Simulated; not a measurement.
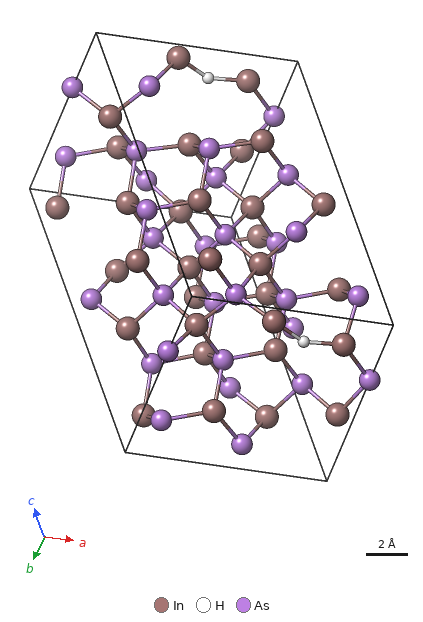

Fig. 1: The structure as given in the input (ball-and-stick view of the cell of the calculation, seen at an oblique angle). An atom can appear more than once, as a periodic image. Near neighbours in the periodic cell (some may lie outside the picture): In has 3 As at 2.61 to 2.71 Å and 1 H at 2.00 to 2.05 Å; In has 4 As at 2.62 to 2.70 Å; In has 3 As at 2.62 to 2.63 Å; H has 2 In at 2.00 to 2.05 Å; As has 4 In at 2.61 to 2.71 Å.

# Single-point calculation of In24As23H (charge −1) (part 1 of 2)

- system: In24As23H (defect cell, 48 atoms in the cell, total charge −1)
- method: DFT PBE, scalar-relativistic, plane waves, PAW, spin-polarised

The structure derives from a Materials Project entry.

Input
```yaml
crystal:
  lattice:
    - [-6.4671, 3.733782, 7.088786]
    - [6.4671, -3.733782, 7.088786]
    - [6.4671, 11.201345, -7.088785]
  atoms:
    - { symbol: In, position: [0.4349813328, 0.081040893, 0.0001840925], spin: 0.2 }
    - { symbol: In, position: [0.9170508704, 0.5881604354, 9.98953e-05] }
    - { symbol: In, position: [0.7569290478, 0.9204386265, 0.1708299488] }
    - { symbol: In, position: [0.2375509746, 0.4129342927, 0.1623665596] }
    - { symbol: In, position: [0.088264196, 0.751187769, 0.3325365103] }
    - { symbol: In, position: [0.5813942352, 0.2504758433, 0.3344645775] }
    - { symbol: In, position: [0.4197408838, 0.5856246466, 0.5027057837] }
    - { symbol: In, position: [0.917204586, 0.0830414582, 0.4977182807] }
    - { symbol: In, position: [0.7558005273, 0.418664853, 0.6676480113] }
    - { symbol: In, position: [0.2470839133, 0.9162152459, 0.6657921065] }
    - { symbol: In, position: [0.0755387534, 0.2508863379, 0.838037218] }
    - { symbol: In, position: [0.5861433267, 0.7495940938, 0.8295910713] }
    - { symbol: In, position: [0.8066584863, 0.1608326233, -7.87551e-05], spin: 0.2 }
    - { symbol: In, position: [0.3323162719, 0.673526494, 5.91361e-05] }
    - { symbol: In, position: [0.1718459335, 0.0070804232, 0.1638087385] }
    - { symbol: In, position: [0.6647249176, 0.5100020172, 0.1707828081], spin: 0.2 }
    - { symbol: In, position: [0.4962806223, 0.8324681693, 0.3303831969] }
    - { symbol: In, position: [0.0024927396, 0.3398935394, 0.3361468315] }
    - { symbol: In, position: [0.8319243936, 0.669834158, 0.4972418844] }
    - { symbol: In, position: [0.3347527202, 0.1728555139, 0.5030709203] }
    - { symbol: In, position: [0.1660572563, 0.5021824861, 0.6698775556] }
    - { symbol: In, position: [0.6664240129, 0.0037924867, 0.6640484317] }
    - { symbol: In, position: [0.4944767464, 0.3390489286, 0.8298709219], spin: 0.2 }
    - { symbol: In, position: [0.0082585532, 0.8435061274, 0.8364568768] }
    - { symbol: H, position: [0.6138688248, 0.1771310526, -3.86269e-05], spin: 0.2 }
    - { symbol: As, position: [0.1046664518, 0.7748999925, 0.0001021608] }
    - { symbol: As, position: [0.9416486447, 0.1101530149, 0.1686077376] }
    - { symbol: As, position: [0.4282904624, 0.5980635728, 0.1600952234] }
    - { symbol: As, position: [0.2714851037, 0.9437260128, 0.3325383126] }
    - { symbol: As, position: [0.7686292593, 0.4342048204, 0.3297426069] }
    - { symbol: As, position: [0.6041316719, 0.7719733163, 0.4987426844] }
    - { symbol: As, position: [0.1053912796, 0.2733661955, 0.501496525] }
    - { symbol: As, position: [0.9391121966, 0.6113333631, 0.6678097489] }
    - { symbol: As, position: [0.4390480745, 0.1046301208, 0.6705158392] }
    - { symbol: As, position: [0.268589941, 0.438001735, 0.8401263736] }
    - { symbol: As, position: [0.7729961641, 0.9413581901, 0.8314807727] }
    - { symbol: As, position: [-0.0014786849, 0.3515963422, 0.0001478] }
    - { symbol: As, position: [0.5299397393, 0.8506234539, 0.0002273852] }
    - { symbol: As, position: [0.360117691, 0.1943192302, 0.1616827929] }
    - { symbol: As, position: [0.8540667058, 0.6875836906, 0.1671317064] }
    - { symbol: As, position: [0.6844431149, 0.0217221577, 0.3326807804] }
    - { symbol: As, position: [0.1906333082, 0.5234851103, 0.3350192859] }
    - { symbol: As, position: [0.0202054262, 0.8547441465, 0.497292936] }
    - { symbol: As, position: [0.5229680187, 0.3576154885, 0.5029379424] }
    - { symbol: As, position: [0.3519060903, 0.6892511687, 0.667688027] }
    - { symbol: As, position: [0.8558541822, 0.1886323013, 0.6654151622] }
    - { symbol: As, position: [0.6870119655, 0.5203859717, 0.8330740919] }
    - { symbol: As, position: [0.1987609433, 0.0328875686, 0.838630504] }
magnetization:
  spin_polarized: true
total_charge: -1
basis:
  ecutwfc: 420
  fft_grid_basis: typed
kpoints:
  mp_grid: { grid: [1, 1, 1] }
hamiltonian:
  xc: pbe
  pseudopotentials: { kind: paw }
scf:
  occupations: { method: gaussian, width: 0.05 }
output:
  forces: true
  stress: false
  eigenvalues: true
  bader: true
  write_density: true
  volumetric_format: npy
  populations: true
```

Run as:
```bash
dft run input.yaml --threads 8 --pin off --max-ram 16384MiB --backend cpu --events-out ev --progress --plain --runs-dir out
```

What the program printed
```
Engine: dft, x86_64-unknown-linux-gnu
Pseudopotentials: kind: paw
Pseudopotential: In, paw, valence charge 13, recommended cutoff 420 eV (normal), In.paw
Pseudopotential: H, paw, valence charge 1, recommended cutoff 420 eV (normal), H.paw
Pseudopotential: As, paw, valence charge 15, recommended cutoff 420 eV (normal), As.paw
Functional definition: PBE
  parameter kappa = 0.804
  parameter beta = 0.06672455060314922
  exchange = pbe_x(kappa = kappa, mu = beta*pi^2/3)
  correlation = pbe_c(beta = beta)
Crystal: 48 atoms, lattice volume = 1369.369 Å³
Basis set: ecut = 420 eV, 26801 PW (Γ), exchange–correlation on 144×144×200 points (8 copies of the dense FFT grid, shifted against one another)
Bands: 396, of which v1, the nominal top of the filled ones, is band 330 counted from 1 (329 counted from 0)
Symmetry: 1 space group operations
Space group: P1 (ITA 1), of the structure as read, at distance tolerance 1.1e-4 Å
Magnetic group: BNS 1.1 (UNI 1), of the structure as read, at distance tolerance 1.1e-4 Å
k-points: 1
Non-local potential: In, projectors of the file, l = 0: 2, l = 1: 2, l = 2: 2, l = 3: 2
Non-local potential: H, projectors of the file, l = 0: 2, l = 1: 1
Non-local potential: As, projectors of the file, l = 0: 2, l = 1: 2, l = 2: 3, l = 3: 1
PAW form: soft (Blöchl's): semilocal exchange-correlation on the pseudo side does not see the compensation charge
PAW one-centre angular grid: In, 590 points (default); XC on 64 Gauss nodes
PAW one-centre angular grid: H, 110 points (default); XC on 64 Gauss nodes
PAW one-centre angular grid: As, 590 points (default); XC on 64 Gauss nodes
Initial density: superposition of atomic densities (chi_scale 0.1, normalization cell)
Starting moments: Σ|m| = 1 μB on 5 of 48 sites
Initial wavefunctions: pseudopotential atomic-orbital guess
Functional: x = pbe(κ = 0.804, μ = 0.2195149727645171), c = pbe(β = 0.06672455060314922)
SCF iter   1: F=—  HF=-246062.222909 eV  |F-HF|=—  |Δ(HF+E_count)|=         —  Δρ=1.59e-2 (↑1.59e-2 ↓1.57e-2)  dr2=2.25e1  dr2_m=1.02e-1  M=0.253 μB ∫|m|=0.295 μB  β_m=0.30  ethr=3.10e-3  ⟨swp⟩=6.0  Hψ=3098  notcnv=0  defer=3
preconditioner: auto → Kerker (q_TF=auto, 2.415 Å⁻¹)  [metal: Δε(μ)=0.023 eV  Ē_g=13.259 eV  σ=0.050 eV  W_gap=0.25  n_scr=316 (ndim 8)  ℏωp=20.8 eV  f_vac=0.030  D(μ)=21.43/eV (n_scr^D=102)]
spin=Collinear: Kerker preconditioning applied to the charge; magnetization (m = ρ↑ − ρ↓) channel mixes plain (no charge-response kernel on spin).
SCF iter   2: F=—  HF=-246059.239834 eV  |F-HF|=—  |Δ(HF+E_count)|=    2.98e0  Δρ=1.22e-2 (↑1.22e-2 ↓1.21e-2)  dr2=1.28e1  dr2_m=5.20e-2  M=0.229 μB ∫|m|=0.268 μB  β_m=0.30  ethr=3.10e-3  ⟨swp⟩=2.0  Hψ=915  notcnv=0  defer=106
SCF iter   3: F=—  HF=-246056.418412 eV  |F-HF|=—  |Δ(HF+E_count)|=    2.82e0  Δρ=4.38e-3 (↑3.92e-3 ↓4.38e-3)  dr2=8.02e-1  dr2_m=2.70e-2  M=0.208 μB ∫|m|=0.255 μB  β_m=0.30  ethr=1.94e-3  ⟨swp⟩=3.0  Hψ=1350  notcnv=0  defer=116
SCF iter   4: F=—  HF=-246056.192503 eV  |F-HF|=—  |Δ(HF+E_count)|=   2.26e-1  Δρ=1.99e-3 (↑1.99e-3 ↓1.95e-3)  dr2=2.47e-1  dr2_m=1.38e-2  M=0.203 μB ∫|m|=0.240 μB  β_m=0.30  ethr=1.22e-4  ⟨swp⟩=2.0  Hψ=1548  notcnv=0  defer=116
SCF iter   5: F=—  HF=-246056.244698 eV  |F-HF|=—  |Δ(HF+E_count)|=   5.22e-2  Δρ=1.62e-3 (↑1.62e-3 ↓1.37e-3)  dr2=1.03e-1  dr2_m=7.13e-3  M=0.198 μB ∫|m|=0.234 μB  β_m=0.30  ethr=3.75e-5  ⟨swp⟩=3.0  Hψ=1106  notcnv=0  defer=116
SCF iter   6: F=—  HF=-246056.304757 eV  |F-HF|=—  |Δ(HF+E_count)|=   6.01e-2  Δρ=8.09e-4 (↑7.17e-4 ↓8.09e-4)  dr2=1.61e-2  dr2_m=3.66e-3  M=0.195 μB ∫|m|=0.229 μB  β_m=0.30  ethr=1.56e-5  ⟨swp⟩=2.0  Hψ=1352  notcnv=0  defer=116
SCF iter   7: F=—  HF=-246056.304584 eV  |F-HF|=—  |Δ(HF+E_count)|=   1.74e-4  Δρ=6.29e-4 (↑5.28e-4 ↓6.29e-4)  dr2=7.77e-3  dr2_m=1.91e-3  M=0.193 μB ∫|m|=0.226 μB  β_m=0.30  ethr=2.45e-6  ⟨swp⟩=2.0  Hψ=1336  notcnv=0  defer=116
Mixer restart at iter 7: flushing history
spin-set hold released at iteration 7 (site moments contracting): the magnetisation degrees of freedom join the quasi-Newton model from the next iteration; the mixer history was flushed
SCF iter   8: F=—  HF=-246056.306738 eV  |F-HF|=—  |Δ(HF+E_count)|=   2.15e-3  Δρ=4.69e-4 (↑3.90e-4 ↓4.69e-4)  dr2=5.63e-3  dr2_m=1.00e-3  M=0.192 μB ∫|m|=0.225 μB  β_m=0.63  ethr=1.18e-6  ⟨swp⟩=1.5  Hψ=744  notcnv=0  defer=116
SCF iter   9: F=—  HF=-246056.311704 eV  |F-HF|=—  |Δ(HF+E_count)|=   4.97e-3  Δρ=1.04e-4 (↑9.78e-5 ↓1.04e-4)  dr2=1.52e-3  dr2_m=1.71e-5  M=0.190 μB ∫|m|=0.223 μB  β_m=0.68  ethr=8.54e-7  ⟨swp⟩=2.0  Hψ=866  notcnv=0  defer=116
SCF iter  10: F=—  HF=-246056.312760 eV  |F-HF|=—  |Δ(HF+E_count)|=   1.06e-3  Δρ=5.73e-5 (↑5.61e-5 ↓5.73e-5)  dr2=6.69e-4  dr2_m=4.34e-6  M=0.191 μB ∫|m|=0.225 μB  β_m=0.84  ethr=2.30e-7  ⟨swp⟩=3.0  Hψ=1150  notcnv=0  defer=116
SCF iter  11: F=—  HF=-246056.313272 eV  |F-HF|=—  |Δ(HF+E_count)|=   5.11e-4  Δρ=2.04e-5 (↑2.02e-5 ↓2.04e-5)  dr2=7.84e-5  dr2_m=1.09e-6  M=0.197 μB ∫|m|=0.231 μB  β_m=0.88  ethr=1.01e-7  ⟨swp⟩=2.0  Hψ=866  notcnv=0  defer=116
SCF iter  12: F=—  HF=-246056.313775 eV  |F-HF|=—  |Δ(HF+E_count)|=   5.04e-4  Δρ=1.00e-5 (↑9.57e-6 ↓1.00e-5)  dr2=1.98e-5  dr2_m=3.14e-7  M=0.200 μB ∫|m|=0.234 μB  β_m=0.94  ethr=1.19e-8  ⟨swp⟩=2.0  Hψ=982  notcnv=0  defer=116
SCF iter  13: F=—  HF=-246056.313779 eV  |F-HF|=—  |Δ(HF+E_count)|=   3.25e-6  Δρ=3.79e-6 (↑3.62e-6 ↓3.79e-6)  dr2=4.79e-6  dr2_m=5.56e-8  M=0.204 μB ∫|m|=0.239 μB  β_m=0.97  ethr=3.00e-9  ⟨swp⟩=2.0  Hψ=820  notcnv=0  defer=116
SCF iter  14: F=—  HF=-246056.313780 eV  |F-HF|=—  |Δ(HF+E_count)|=   1.68e-6  Δρ=2.93e-6 (↑2.79e-6 ↓2.93e-6)  dr2=1.29e-6  dr2_m=5.69e-8  M=0.207 μB ∫|m|=0.243 μB  β_m=0.91  ethr=7.27e-10  ⟨swp⟩=2.0  Hψ=1328  notcnv=0  defer=116
SCF iter  15: F=—  HF=-246056.313781 eV  |F-HF|=—  |Δ(HF+E_count)|=   5.08e-7  Δρ=2.38e-6 (↑2.38e-6 ↓2.29e-6)  dr2=3.91e-7  dr2_m=5.45e-8  M=0.211 μB ∫|m|=0.247 μB  β_m=0.87  ethr=1.96e-10  ⟨swp⟩=2.0  Hψ=1336  notcnv=0  defer=116
SCF iter  16: F=—  HF=-246056.313781 eV  |F-HF|=—  |Δ(HF+E_count)|=   5.10e-7  Δρ=2.11e-6 (↑2.11e-6 ↓2.10e-6)  dr2=3.44e-8  dr2_m=5.30e-8  M=0.215 μB ∫|m|=0.252 μB  β_m=0.93  ethr=1.52e-11  ⟨swp⟩=10.0  Hψ=4202  notcnv=0
SCF iter  17: F=—  HF=-246056.313782 eV  |F-HF|=—  |Δ(HF+E_count)|=   5.02e-7  Δρ=2.02e-6 (↑2.02e-6 ↓1.98e-6)  dr2=9.10e-9  dr2_m=4.97e-8  M=0.219 μB ∫|m|=0.257 μB  β_m=0.97  ethr=5.22e-12  ⟨swp⟩=4.0  Hψ=2190  notcnv=0
SCF iter  18: F=—  HF=-246056.313782 eV  |F-HF|=—  |Δ(HF+E_count)|=   4.98e-7  Δρ=1.95e-6 (↑1.95e-6 ↓1.94e-6)  dr2=2.28e-9  dr2_m=4.72e-8  M=0.223 μB ∫|m|=0.261 μB  β_m=0.98  ethr=1.38e-12  ⟨swp⟩=5.0  Hψ=2750  notcnv=0
SCF iter  19: F=—  HF=-246056.313783 eV  |F-HF|=—  |Δ(HF+E_count)|=   5.74e-7  Δρ=1.89e-6 (↑1.89e-6 ↓1.88e-6)  dr2=1.52e-9  dr2_m=4.46e-8  M=0.227 μB ∫|m|=0.267 μB  β_m=0.99  ethr=1.00e-12  ⟨swp⟩=4.0  Hψ=2240  notcnv=0
SCF iter  20: F=—  HF=-246056.313783 eV  |F-HF|=—  |Δ(HF+E_count)|=   4.41e-7  Δρ=1.86e-6 (↑1.86e-6 ↓1.83e-6)  dr2=1.36e-9  dr2_m=4.25e-8  M=0.231 μB ∫|m|=0.271 μB  β_m=1.00  ethr=1.00e-12  ⟨swp⟩=5.0  Hψ=2572  notcnv=0
SCF iter  21: F=—  HF=-246056.313785 eV  |F-HF|=—  |Δ(HF+E_count)|=   1.34e-6  Δρ=1.68e-6 (↑1.68e-6 ↓1.65e-6)  dr2=3.39e-9  dr2_m=3.48e-8  M=0.243 μB ∫|m|=0.285 μB  β_m=1.00  ethr=1.00e-12  ⟨swp⟩=6.0  Hψ=2920  notcnv=0
SCF iter  22: F=—  HF=-246056.313787 eV  |F-HF|=—  |Δ(HF+E_count)|=   2.31e-6  Δρ=1.15e-6 (↑1.15e-6 ↓1.13e-6)  dr2=6.31e-9  dr2_m=1.60e-8  M=0.268 μB ∫|m|=0.315 μB  β_m=1.00  ethr=1.00e-12  ⟨swp⟩=7.0  Hψ=3253  notcnv=0
SCF iter  23: F=—  HF=-246056.313788 eV  |F-HF|=—  |Δ(HF+E_count)|=   9.96e-7  Δρ=8.86e-7 (↑8.21e-7 ↓8.86e-7)  dr2=1.84e-8  dr2_m=8.33e-9  M=0.321 μB ∫|m|=0.378 μB  β_m=1.00  ethr=1.00e-12  ⟨swp⟩=8.0  Hψ=3418  notcnv=0
SCF iter  24: F=-246056.313788 eV  HF=-246056.313788 eV  |F-HF|=2.74e-9  |Δ(HF+E_count)|=   4.24e-7  Δρ=1.22e-7 (↑1.20e-7 ↓1.22e-7)  dr2=4.85e-9  dr2_m=2.62e-11  M=0.305 μB ∫|m|=0.358 μB  ethr=1.00e-12  ⟨swp⟩=6.0  Hψ=2936  notcnv=0
SCF 1 converged in 24 iterations: F = -246056.313788 eV  dr2 = 4.85e-9
  greatest PAW one-centre occupation: 0.999 electrons in one spin orbital (limit 2), on the As atom at site 46 (counted from 0), in its partial waves of l = 2
```

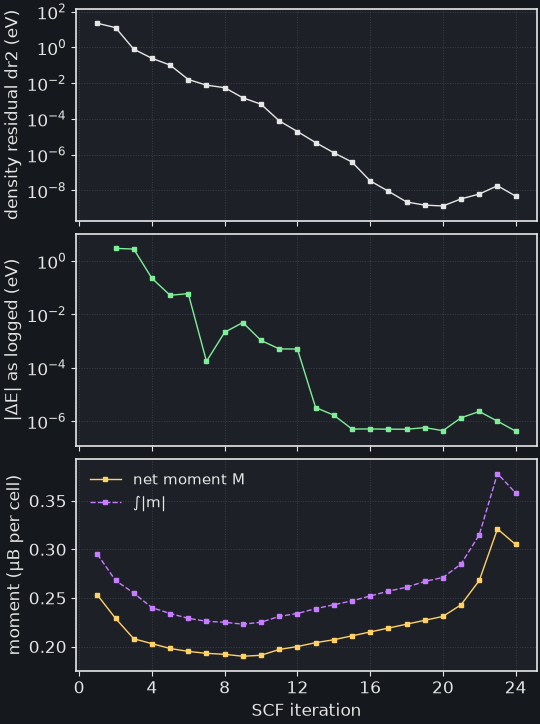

Fig. 2: Convergence of the self-consistent field: density residual dr2, size of the energy change and magnetic moment against the SCF iteration. The residual falls unevenly and jumps up by a factor of two or more 2 times on the way down. The net moment starts and ends at 0.3 μB per cell.

```
SCF converged after 24 iterations
Magnetization: 0.3047 μB (329.6523 up, 329.3477 down)
Absolute magnetization: 0.3565 μB (∫|ρ↑−ρ↓|, with the PAW one-centre terms)
Spin contamination: 0.0003 ħ² per cell (⟨S²⟩ above its minimum at these occupations)
Per-site moments (μB) at R_I (Å): [(0.00432088195166171, 0.844170886505569), (0.0027072590761283853, 1.079603159678074), (0.002289376726043019, 1.087514197155386), (0.0025069251384393977, 1.0873384371680415), (0.0027302850451356333, 1.0833429269995456), (0.0020485792825580907, 1.0844502535589062), (0.001992333822461048, 1.083839252651094), (0.001989232973265068, 1.0838793127043802), (0.002726653676789634, 1.0832983033564056), (0.002055806643618794, 1.0845224996649914), (0.0025186605912508476, 1.0874575413987604), (0.0022770296806850915, 1.0875324876528742), (0.0008884050914886462, 0.8254008702961406), (0.0011441781320063876, 1.078724530023233), (0.0008878425760156287, 1.0856162105373044), (0.0066458526031079055, 1.0791113498560243), (0.0017503113805406524, 1.089106727131311), (0.0001356582594101564, 1.0838230228176458), (0.0015681093534675478, 1.082220548697401), (0.0015763781836540282, 1.0821732984212942), (0.0017667715226849215, 1.0892570666602794), (0.00013353408891620373, 1.083795859860718), (0.006796497852165611, 1.0794328530285733), (0.000877636543022319, 1.0855752980541298), (0.0030904231543201263, 0.8254008702961406), (-0.00016656825881988815, 1.078724530023233), (-0.0002759162417223388, 1.0945246191896993), (0.0017054717880611483, 1.0791113498560243), (0.00033853541265785694, 1.089106727131311), (-0.0004216824846044192, 1.0826383347043977), (-0.00018292271827832245, 1.082220548697401), (-0.00018471689001753282, 1.0821732984212942), (0.00033814182262681793, 1.0892570666602794), (-0.0003891657668328644, 1.082802534461119), (0.001730660496775597, 1.0794328530285733), (-0.00026562146544589874, 1.0938867052704995), (0.008318599216692521, 1.079603159678074), (0.011330576976804079, 1.0777550969226628), (0.005094681819934422, 1.0873384371680415), (0.0080046540258881, 1.0843863887535736), (0.0032757671082392467, 1.0844502535589062), (0.00291041169276194, 1.0833429269995456), (0.00285065496217981, 1.0838793127043802), (0.002852760634784866, 1.083839252651094), (0.0032748326629383363, 1.0845224996649914), (0.002910354208261125, 1.0832983033564056), (0.00809250715479379, 1.0845658846962016), (0.0050771548017204595, 1.0874575413987604)]
Free energy (F): -246056.313788 eV
Harris-Foulkes:  -246056.313788 eV  (|F-HF|=2.74e-9)
Internal energy: -246056.287662 eV  (E = F + TS)
E sigma→0 (E₀):  -246056.300725 eV
Entropy (-TS):   -0.026127 eV (-0.544 meV/atom)
Fermi energy:    7.789632 eV
```

Time and hardware: the run behind this (48 atoms in its input) took 2.4 min on 8 threads of Intel Xeon Platinum 8259CL (Skylake/Cascade Lake), with a peak memory of 3.2 GiB. The host was shared, and the program was a development build.
